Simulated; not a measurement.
# Structure of Ca₃SiO₅

Ca₃SiO₅ in the hexagonal space group P6₃mc; a = 7.164 Å and c = 5.450 Å. This is the relaxed structure, by PBEsol.

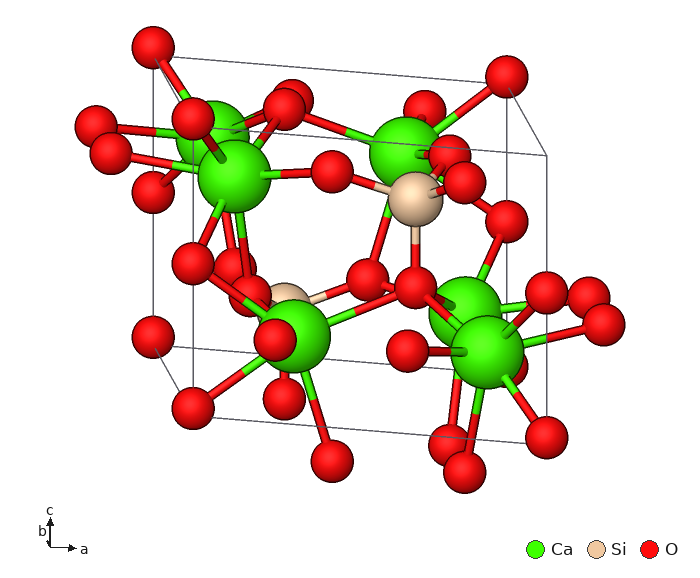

Thin lines mark the conventional cell. Atoms beyond the cell are drawn where they complete the neighbours of those inside.

Around each Ca lie six O, 2.29–2.47 Å away. Around each Si lie four O, at the corners of a tetrahedron, 1.64–1.66 Å away. No two SiO₄ tetrahedra have an atom in common. The bonds link all atoms into one three-dimensional net.

With 2 formula units in a cell of 242.2 Å³ the density is 3.13 g/cm³. Whether Ca₃SiO₅ takes this structure at room conditions isn't tested here.

Measured cost: 64 s on 4 threads of Arm Neoverse V1, shared host (cell relaxation, PBEsol, Ca3SiO5, 18 atoms, k-mesh 5×5×5, cutoff 420 eV).
